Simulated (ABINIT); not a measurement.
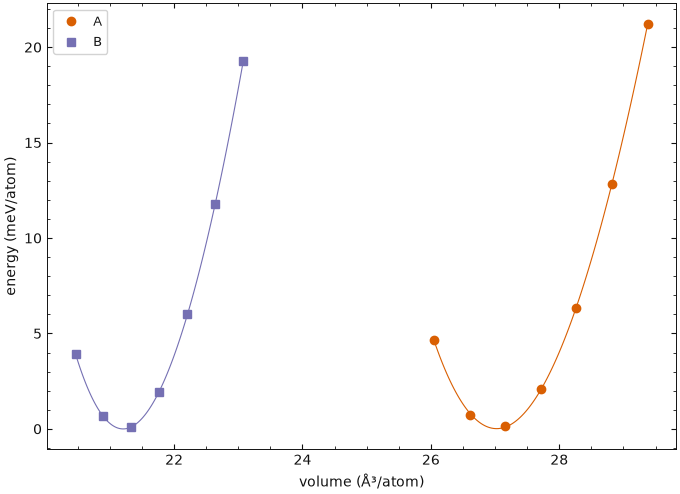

The figure compares two calculations of the energy against volume, each curve from its own zero. The first is for In₃Se, space group Pm-3m (No. 221).

The cell holds 4 atoms.

Calculation (ABINIT 10.8.3): plane-wave DFT, no spin polarisation; energies at scaled volumes of the given cell, shape and fractions fixed, counted from the fit's minimum, third-order Birch-Murnaghan fit. Level: r2SCAN.

```csv
setting,value
k mesh,3×3×3
occupations,Fermi–Dirac
smearing width,0.05 eV
potentials,JTH PAW PBE v2.0
wave cutoff,707.5 eV
program settings,ecut fine grid 1306.15 eV
```

In the second, In is replaced by Ga on all its sites, which gives Ga₃Se in the same structure. The second calculation uses wave cutoff 544.2277 eV.

Which of A and B is the second calculation, and what did the change do?

Answer. B. The equilibrium volume falls from 27.02 to 21.21 Å³/atom (−22 %) and the bulk modulus rises from 39.1 to 44.9 GPa (+15 %).

For both, limits of the calculation: coarse k mesh; pressures at fixed basis lie under the slope of the energies.

V0 and the bulk modulus come from third-order Birch–Murnaghan fits.

Of two timed runs behind this (r2SCAN equation of state; inputs of 4 atoms), the shorter needed 2.5 min of wall time and the longer 3.3 min, on 1 to 4 threads or MPI ranks of Arm Neoverse V2. Launch command of the longer: `abinit run.abi > log 2>&1`. The hosts were shared, so the times are rough.
